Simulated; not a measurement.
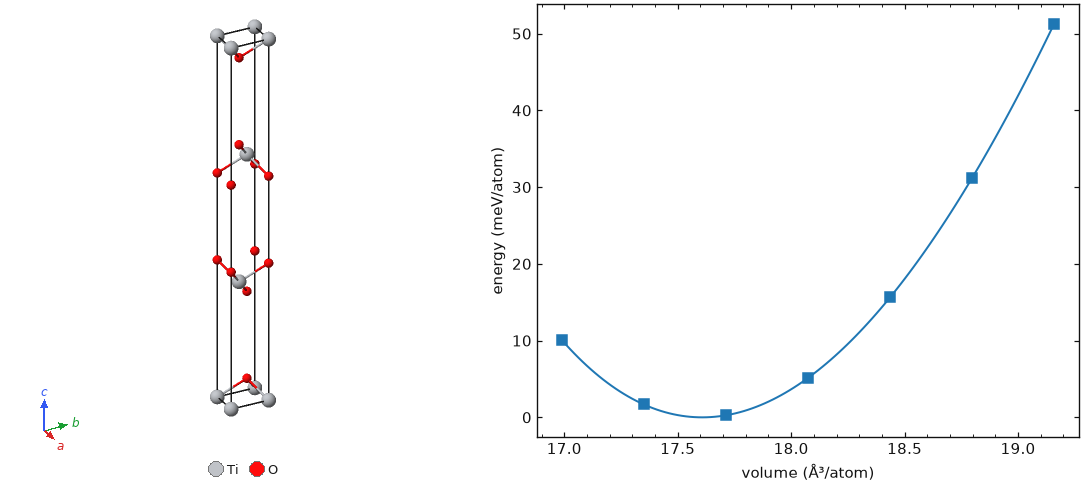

The plot gives the computed energy against volume for TiO₂, space group R-3m (No. 166). The conventional cell is drawn beside the plot.

Starting cell:
```cif
data_structure
_symmetry_space_group_name_H-M 'P 1'
_symmetry_Int_Tables_number 1
_cell_length_a 7.1924
_cell_length_b 7.1924
_cell_length_c 7.1924
_cell_angle_alpha 24.032
_cell_angle_beta 24.032
_cell_angle_gamma 24.032
_cell_volume 54.22
loop_
_atom_site_label
_atom_site_type_symbol
_atom_site_fract_x
_atom_site_fract_y
_atom_site_fract_z
_atom_site_occupancy
Ti1 Ti 0.00000 0.00000 0.00000 1
O1 O 0.37953 0.37953 0.37953 1
O2 O 0.62047 0.62047 0.62047 1
```

Calculation: all-electron LAPW DFT, no spin polarisation; energies at scaled volumes of the given cell, shape and fractions fixed, counted from the fit's minimum, third-order Birch-Murnaghan fit. Level: r2SCAN.

```csv
setting,value
k mesh,10×10×10
occupations,Fermi–Dirac
smearing width,0.05 eV
potentials,"all electron LAPW, scalar relativistic"
program settings,basis error eV/atom 0.002
```

From this curve and the settings, what does the calculation give for the pressure at the same points?

The pressure falls from 5.38 GPa at volume 16.99 Å³/atom to −9.84 GPa at 19.16 Å³/atom, and changes sign near 17.61 Å³/atom.

| volume (Å³/atom) | pressure (GPa) |
| --- | --- |
| 16.99 | 5.38 |
| 17.35 | 2.12 |
| 17.71 | −0.81 |
| 18.07 | −3.45 |
| 18.44 | −5.81 |
| 18.80 | −7.94 |
| 19.16 | −9.84 |

Limits of the calculation: shape and atomic fractions are frozen while scaling, which makes layered, chain and framework solids too stiff.

Cost: the r2SCAN equation of state behind this (3 atoms in its input) took 6.7 min (wall time) on 2 threads of Intel Xeon at 2.5 GHz (Skylake/Cascade Lake). The host was shared, and the program was a development build.
